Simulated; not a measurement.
# C2H8AlNO: a few dozen steps of dynamics

What does C2H8AlNO do in its first 15 fs with a Nosé-Hoover thermostat, with the temperature set to 500 K?

Program: an electronic-structure code, Gaussian basis. Level of theory: r2SCAN/def2-SVP. These are calculated values, not measurements.

## 1. The geometry

An earlier PBE0-D4 in a triple-zeta def2 set relaxation fixed the geometry.

13 atoms, charge 0, spin multiplicity 1.

Atoms are counted from 1 here; the program's logs count them from 0.

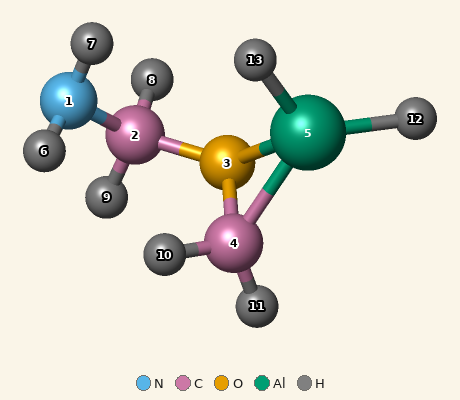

The structure; nitrogen blue, carbon pink, oxygen amber, aluminium teal, hydrogen grey; atoms are numbered from 1 in the order of the file.

Coordinates:

```mol
C2H8AlNO
  3D, bonds by distance, orders not assigned

 13 13  0  0  0  0  0  0  0  0999 V2000
   -1.1863   -1.0316    0.9833 N   0  0
    0.0984   -1.2740    0.4628 C   0  0
    0.6673   -0.2342   -0.3736 O   0  0
    0.9438    1.1019    0.2159 C   0  0
    0.0492    1.1912   -1.5146 Al  0  0
   -1.2165   -0.2984    1.6764 H   0  0
   -1.8813   -0.8597    0.2696 H   0  0
    0.0820   -2.1480   -0.1898 H   0  0
    0.8080   -1.4325    1.2779 H   0  0
    0.3412    1.2485    1.1137 H   0  0
    2.0072    1.1743    0.4341 H   0  0
    0.8473    1.2461   -2.8823 H   0  0
   -1.5399    1.2817   -1.4585 H   0  0
  1  2  8  0
  1  6  8  0
  1  7  8  0
  2  3  8  0
  2  8  8  0
  2  9  8  0
  3  4  8  0
  3  5  8  0
  4  5  8  0
  4 10  8  0
  4 11  8  0
  5 12  8  0
  5 13  8  0
M  END
```

## 2. Dynamics

File in.yaml:

```yaml
crystal:
  periodic: [false, false, false]
  atoms:
    - {symbol: N, position_ang: [-1.186336, -1.031563, 0.983258]}
    - {symbol: C, position_ang: [0.098411, -1.274033, 0.462771]}
    - {symbol: O, position_ang: [0.667267, -0.234158, -0.373552]}
    - {symbol: C, position_ang: [0.943752, 1.101917, 0.215876]}
    - {symbol: Al, position_ang: [0.049155, 1.191204, -1.514562]}
    - {symbol: H, position_ang: [-1.216533, -0.298442, 1.676391]}
    - {symbol: H, position_ang: [-1.881312, -0.859743, 0.269627]}
    - {symbol: H, position_ang: [0.082012, -2.148031, -0.189791]}
    - {symbol: H, position_ang: [0.807971, -1.432539, 1.277919]}
    - {symbol: H, position_ang: [0.341211, 1.248506, 1.113710]}
    - {symbol: H, position_ang: [2.007232, 1.174310, 0.434134]}
    - {symbol: H, position_ang: [0.847296, 1.246128, -2.882276]}
    - {symbol: H, position_ang: [-1.539925, 1.281745, -1.458504]}
basis:
  gaussian: {orbitals: def2-SVP}
hamiltonian: {xc: {name: r2SCAN}}
md: {timestep: 0.5 fs, n_steps: 30, ensemble: nvt_nose_hoover, temperature: 500, initial_velocities: maxwell_boltzmann, seed: 182}
```

Started as:

```sh
> dft run in.yaml --threads 4 --pin off --events-out ev --progress --plain --max-ram 10444MiB
```

Log:

```text
Functional definition: r2SCAN
  name "r2SCAN"
  cite "Furness, Kaplan, Ning, Perdew & Sun, J. Phys. Chem. Lett. 11, 8208 (2020) doi:10.1021/acs.jpclett.0c02405"
  cite "Furness, Kaplan, Ning, Perdew & Sun, J. Phys. Chem. Lett. 11, 9248 (2020) doi:10.1021/acs.jpclett.0c03077"
  parent r2scan
  parameter k0 = 0.174
  parameter k1 = 0.065
  parameter a1 = 4.9479
  exchange = r2scan_x(k0 = k0, k1 = k1, a1 = a1)
  correlation = r2scan_c
1288 factors; their error is unknown
mean field evaluation 1: about -12319.2199 eV, gradient 5.9e1 eV
mean field evaluation 2: about -12310.5263 eV, gradient 8.3e1 eV
mean field evaluation 4: about -12327.1789 eV, gradient 5.6e0 eV
mean field evaluation 8: about -12327.2397 eV, gradient 8.6e-2 eV
mean field evaluation 16: about -12327.1720 eV, gradient 1.1e-4 eV
mean field -12327.17200254 eV, -453.0152154361 hartree, gradient 1.5e-5 eV, S^2 0.000000; 0 other end points of the search recorded, 0 dependent functions left out
the calculation of the forces begins
reference -12327.17201470 eV, -453.0152158828 hartree; 24, 24 occupied and 90, 90 virtual orbitals, 1288 factors
md step     0: t =     0.00 fs  T =   500.0 K  F+E_penalty+E_count = -12327.17200254 eV  E_kin = 0.710930 eV  conserved = -12326.46107255 eV  (29 SCF iters)
these checks for a lower state are left out or cut short: starts, cluster_reference, orbital_swaps, neighbouring_geometries, increment
1288 factors; their error is unknown
mean field -12327.16766897 eV, -453.0150561804 hartree, gradient 1.4e-5 eV, S^2 0.000000; 0 other end points of the search recorded, 0 dependent functions left out
the calculation of the forces begins
reference -12327.16768114 eV, -453.0150566277 hartree; 24, 24 occupied and 90, 90 virtual orbitals, 1288 factors
md step     1: t =     0.50 fs  T =   497.0 K  F+E_penalty+E_count = -12327.16766897 eV  E_kin = 0.706694 eV  conserved = -12326.46097497 eV  (32 SCF iters)
these checks for a lower state are left out or cut short: starts, cluster_reference, orbital_swaps, neighbouring_geometries, increment
1288 factors; their error is unknown
mean field evaluation 32: about -12327.1204 eV, gradient 1.3e-5 eV
mean field -12327.12042422 eV, -453.0133199678 hartree, gradient 1.3e-5 eV, S^2 0.000000; 0 other end points of the search recorded, 0 dependent functions left out
the calculation of the forces begins
reference -12327.12043641 eV, -453.0133204159 hartree; 24, 24 occupied and 90, 90 virtual orbitals, 1288 factors
md step     2: t =     1.00 fs  T =   464.4 K  F+E_penalty+E_count = -12327.12042422 eV  E_kin = 0.660245 eV  conserved = -12326.46017962 eV  (32 SCF iters)
[... from here on, the SCF cycles and remarks between the steps are left out ...]
md step     3: t =     1.50 fs  T =   410.0 K  F+E_penalty+E_count = -12327.04202664 eV  E_kin = 0.583003 eV  conserved = -12326.45902722 eV  (31 SCF iters)
md step     4: t =     2.00 fs  T =   346.3 K  F+E_penalty+E_count = -12326.95020622 eV  E_kin = 0.492370 eV  conserved = -12326.45784704 eV  (32 SCF iters)
md step     5: t =     2.50 fs  T =   286.0 K  F+E_penalty+E_count = -12326.86346085 eV  E_kin = 0.406599 eV  conserved = -12326.45688505 eV  (33 SCF iters)
md step     6: t =     3.00 fs  T =   239.7 K  F+E_penalty+E_count = -12326.79700859 eV  E_kin = 0.340749 eV  conserved = -12326.45630138 eV  (32 SCF iters)
md step     7: t =     3.50 fs  T =   213.8 K  F+E_penalty+E_count = -12326.76012363 eV  E_kin = 0.304014 eV  conserved = -12326.45617596 eV  (32 SCF iters)
md step     8: t =     4.00 fs  T =   209.8 K  F+E_penalty+E_count = -12326.75479358 eV  E_kin = 0.298376 eV  conserved = -12326.45651523 eV  (31 SCF iters)
md step     9: t =     4.50 fs  T =   224.0 K  F+E_penalty+E_count = -12326.77564427 eV  E_kin = 0.318537 eV  conserved = -12326.45724570 eV  (31 SCF iters)
md step    10: t =     5.00 fs  T =   248.4 K  F+E_penalty+E_count = -12326.81120299 eV  E_kin = 0.353188 eV  conserved = -12326.45820770 eV  (32 SCF iters)
md step    11: t =     5.50 fs  T =   272.6 K  F+E_penalty+E_count = -12326.84655960 eV  E_kin = 0.387661 eV  conserved = -12326.45916080 eV  (32 SCF iters)
md step    12: t =     6.00 fs  T =   286.8 K  F+E_penalty+E_count = -12326.86726154 eV  E_kin = 0.407789 eV  conserved = -12326.45981747 eV  (33 SCF iters)
md step    13: t =     6.50 fs  T =   284.4 K  F+E_penalty+E_count = -12326.86381591 eV  E_kin = 0.404333 eV  conserved = -12326.45992125 eV  (32 SCF iters)
md step    14: t =     7.00 fs  T =   265.0 K  F+E_penalty+E_count = -12326.83554806 eV  E_kin = 0.376726 eV  conserved = -12326.45935870 eV  (32 SCF iters)
md step    15: t =     7.50 fs  T =   235.2 K  F+E_penalty+E_count = -12326.79207770 eV  E_kin = 0.334438 eV  conserved = -12326.45827481 eV  (32 SCF iters)
md step    16: t =     8.00 fs  T =   207.0 K  F+E_penalty+E_count = -12326.75073769 eV  E_kin = 0.294351 eV  conserved = -12326.45711629 eV  (32 SCF iters)
md step    17: t =     8.50 fs  T =   192.6 K  F+E_penalty+E_count = -12326.72953183 eV  E_kin = 0.273876 eV  conserved = -12326.45647990 eV  (32 SCF iters)
md step    18: t =     9.00 fs  T =   198.6 K  F+E_penalty+E_count = -12326.73813599 eV  E_kin = 0.282312 eV  conserved = -12326.45674896 eV  (31 SCF iters)
md step    19: t =     9.50 fs  T =   221.9 K  F+E_penalty+E_count = -12326.77231294 eV  E_kin = 0.315578 eV  conserved = -12326.45777726 eV  (31 SCF iters)
md step    20: t =    10.00 fs  T =   252.0 K  F+E_penalty+E_count = -12326.81613827 eV  E_kin = 0.358345 eV  conserved = -12326.45897771 eV  (31 SCF iters)
md step    21: t =    10.50 fs  T =   275.9 K  F+E_penalty+E_count = -12326.85071391 eV  E_kin = 0.392311 eV  conserved = -12326.45975438 eV  (32 SCF iters)
md step    22: t =    11.00 fs  T =   284.7 K  F+E_penalty+E_count = -12326.86319091 eV  E_kin = 0.404872 eV  conserved = -12326.45985698 eV  (32 SCF iters)
md step    23: t =    11.50 fs  T =   276.6 K  F+E_penalty+E_count = -12326.85089296 eV  E_kin = 0.393231 eV  conserved = -12326.45939602 eV  (32 SCF iters)
md step    24: t =    12.00 fs  T =   255.5 K  F+E_penalty+E_count = -12326.82000294 eV  E_kin = 0.363276 eV  conserved = -12326.45865455 eV  (32 SCF iters)
md step    25: t =    12.50 fs  T =   229.0 K  F+E_penalty+E_count = -12326.78140553 eV  E_kin = 0.325606 eV  conserved = -12326.45791304 eV  (32 SCF iters)
md step    26: t =    13.00 fs  T =   204.9 K  F+E_penalty+E_count = -12326.74635715 eV  E_kin = 0.291284 eV  conserved = -12326.45736088 eV  (31 SCF iters)
md step    27: t =    13.50 fs  T =   189.0 K  F+E_penalty+E_count = -12326.72342172 eV  E_kin = 0.268791 eV  conserved = -12326.45708452 eV  (32 SCF iters)
md step    28: t =    14.00 fs  T =   184.6 K  F+E_penalty+E_count = -12326.71699627 eV  E_kin = 0.262534 eV  conserved = -12326.45708298 eV  (31 SCF iters)
md step    29: t =    14.50 fs  T =   191.8 K  F+E_penalty+E_count = -12326.72723661 eV  E_kin = 0.272740 eV  conserved = -12326.45729344 eV  (32 SCF iters)
these checks for a lower state are left out or cut short: starts, cluster_reference, orbital_swaps, neighbouring_geometries, increment
1288 factors; their error is unknown
mean field -12326.75098829 eV, -452.9997434477 hartree, gradient 1.5e-5 eV, S^2 0.000000; 0 other end points of the search recorded, 0 dependent functions left out
the calculation of the forces begins
reference -12326.75100049 eV, -452.9997438961 hartree; 24, 24 occupied and 90, 90 virtual orbitals, 1288 factors
1288 factors; their error is unknown
mean field evaluation 256: about -12326.7427 eV, gradient 6.4e0 eV
mean field -12326.75098829 eV, -452.9997434477 hartree, gradient 2.2e-5 eV, S^2 0.000000; 1 other end points of the search recorded, 0 dependent functions left out
the calculation of the forces begins
reference -12326.75100049 eV, -452.9997438961 hartree; 24, 24 occupied and 90, 90 virtual orbitals, 1288 factors
md step    30: t =    15.00 fs  T =   208.4 K  F+E_penalty+E_count = -12326.75098829 eV  E_kin = 0.296354 eV  conserved = -12326.45762727 eV  (30 SCF iters)
Total energy: -12326.75100049 eV, -452.9997438961 hartree
Atom 0 at    -1.185059    -0.985233     0.976032 Å, force     0.462269    -0.705615    -0.325196 eV/Å
Atom 1 at     0.091844    -1.289507     0.458565 Å, force     0.978020    -0.849178     0.627519 eV/Å
Atom 2 at     0.707949    -0.262306    -0.368658 Å, force    -0.057122     0.111027    -0.155824 eV/Å
Atom 3 at     0.908839     1.112434     0.228305 Å, force     1.797844     0.241250     0.466629 eV/Å
Atom 4 at     0.028245     1.170819    -1.505605 Å, force    -0.172060     0.951722    -0.485719 eV/Å
Atom 5 at    -1.172213    -0.122437     1.504282 Å, force    -0.349116     0.159739     0.120429 eV/Å
Atom 6 at    -1.906422    -1.017730     0.263166 Å, force    -0.189657     0.368241     0.026068 eV/Å
Atom 7 at     0.095232    -2.155140    -0.253222 Å, force    -0.313959     0.291134     0.678567 eV/Å
Atom 8 at     0.823319    -1.517709     1.326089 Å, force    -0.799656     0.477813    -1.187901 eV/Å
Atom 9 at     0.485732     1.141058     1.280119 Å, force     0.607980     0.106964    -0.979919 eV/Å
Atom 10 at     2.064667     1.293718     0.140095 Å, force    -1.911654    -0.286138     0.752999 eV/Å
Atom 11 at     1.032647     1.550293    -2.765614 Å, force    -0.529672    -0.434478     0.487834 eV/Å
Atom 12 at    -1.584494     1.447568    -1.568723 Å, force     0.476782    -0.432481    -0.025485 eV/Å
Dipole moment:    -0.088652    -0.363940     0.410234 e Å
```

Wall time 67 s (4 threads of Oxide Virtual Turin-like, shared host).

## 3. The trajectory

One row in 2; energies are counted from the first frame:

```
time (fs)  T (K)  potential (meV)  conserved (meV)  Al5–H12 (Å)
      0.0    500              0.0             0.00        1.585
      1.0    464             51.6             0.89        1.552
      2.0    346            221.8             3.23        1.525
      3.0    240            375.0             4.77        1.508
      4.0    210            417.2             4.56        1.504
      5.0    248            360.8             2.87        1.514
      6.0    287            304.7             1.26        1.536
      7.0    265            336.5             1.71        1.566
      8.0    207            421.3             3.96        1.599
      9.0    199            433.9             4.32        1.631
     10.0    252            355.9             2.09        1.659
     11.0    285            308.8             1.22        1.678
     12.0    255            352.0             2.42        1.688
     13.0    205            425.6             3.71        1.688
     14.0    185            455.0             3.99        1.676
     15.0    208            421.0             3.45        1.655
```

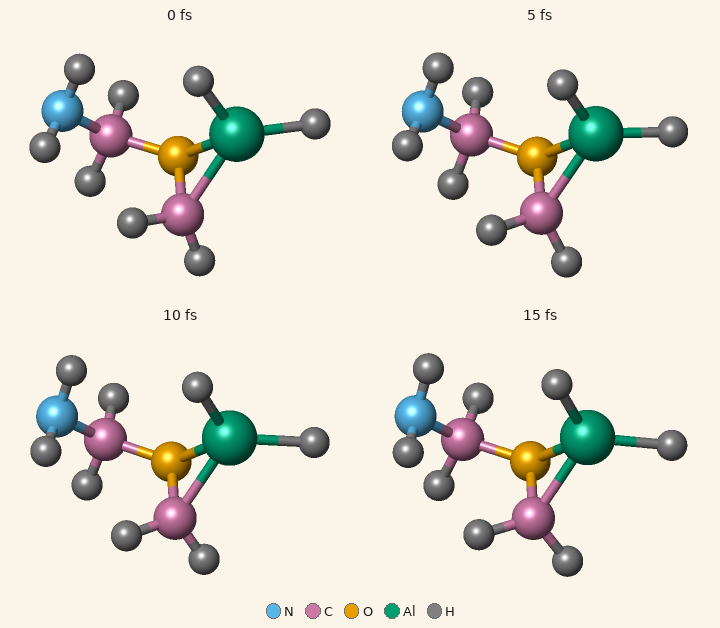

Four frames; sticks are those of the first frame.

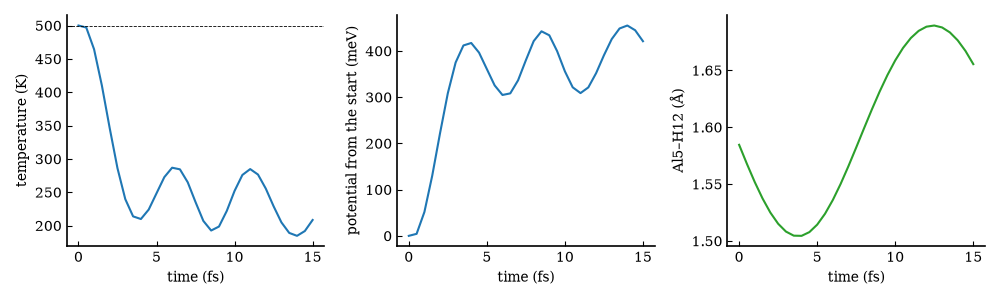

Temperature (the set value dashed), potential energy and the bond that swings most.

Positions (Å) and forces (eV/Å) at 15.0 fs:

```xyz
13

N    -1.185   -0.985    0.976    0.462   -0.706   -0.325
C     0.092   -1.290    0.459    0.978   -0.849    0.628
O     0.708   -0.262   -0.369   -0.057    0.111   -0.156
C     0.909    1.112    0.228    1.798    0.241    0.467
Al    0.028    1.171   -1.506   -0.172    0.952   -0.486
H    -1.172   -0.122    1.504   -0.349    0.160    0.120
H    -1.906   -1.018    0.263   -0.190    0.368    0.026
H     0.095   -2.155   -0.253   -0.314    0.291    0.679
H     0.823   -1.518    1.326   -0.800    0.478   -1.188
H     0.486    1.141    1.280    0.608    0.107   -0.980
H     2.065    1.294    0.140   -1.912   -0.286    0.753
H     1.033    1.550   -2.766   -0.530   -0.434    0.488
H    -1.584    1.448   -1.569    0.477   -0.432   -0.025
```

## 4. Summary of results

```
                              quantity                          value
                                length             30 steps of 0.5 fs
     temperature, first and last frame                     500, 208 K
              temperature, second half  mean 225 K, from 185 to 285 K
                swing of the potential                        455 meV
largest change of the conserved energy                       4.90 meV
                      range of Al5–H12               1.504 to 1.689 Å
```

**Reading.** From 500 K at the start the temperature swings between 185 and 500 K: with 13 atoms it has no steady value yet; starting near a minimum, about half of the kinetic energy flows into the potential. The conserved energy moves by 4.90 meV, 1.1 % of the potential's swing, so the step is short enough for this stretch. Al5–H12 swings most, by 0.18 Å; no bond breaks. A run of 15 fs gives no averages.
